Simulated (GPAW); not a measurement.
# GaP: electron bands with and without spin–orbit coupling

GaP in the cubic space group F4̄3m, a = 5.450 Å. Bands by LDA in GPAW; spin–orbit coupling was added to the finished states, not iterated to self-consistency. Each panel has its zero at its own valence-band top.

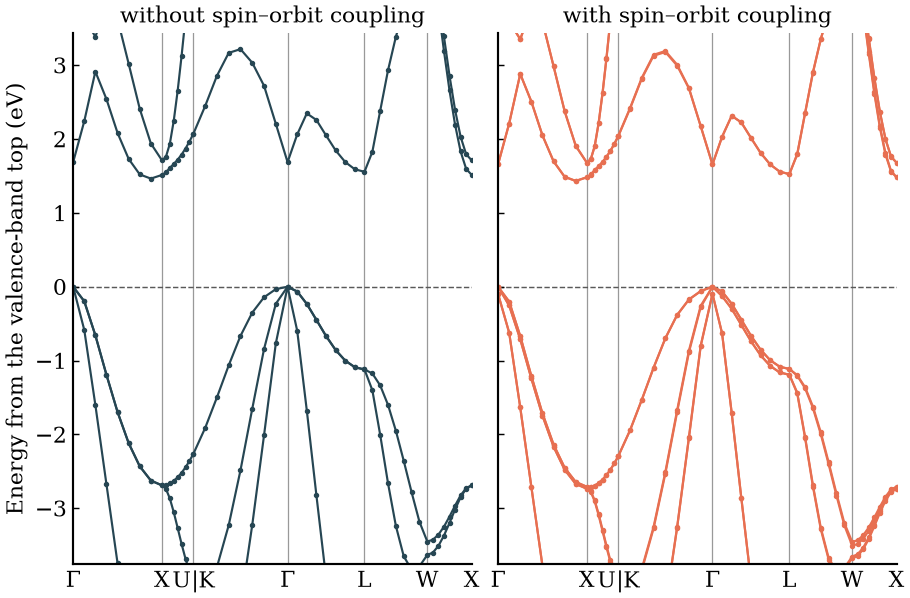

With spin–orbit coupling the gap on this path goes from 1.46 to 1.43 eV. The valence-band top, at Γ, is threefold degenerate without the coupling and splits by 0.10 eV with it.

Values given without a source come from calculations.

Measured cost of this study's runs, whether or not they are used above (GPAW, LDA, GaP, 2 atoms, cutoff 450 eV), all on 8 MPI ranks of Intel Xeon 6975P-C (Granite Rapids), shared host:

| run | k-mesh | wall time |
| --- | --- | --- |
| SCF | 8×8×8 | 3.1 s |
| bands | – | 3.2 s |

Each time is that of one step. Some steps read the files of earlier runs, which need not all be listed here.
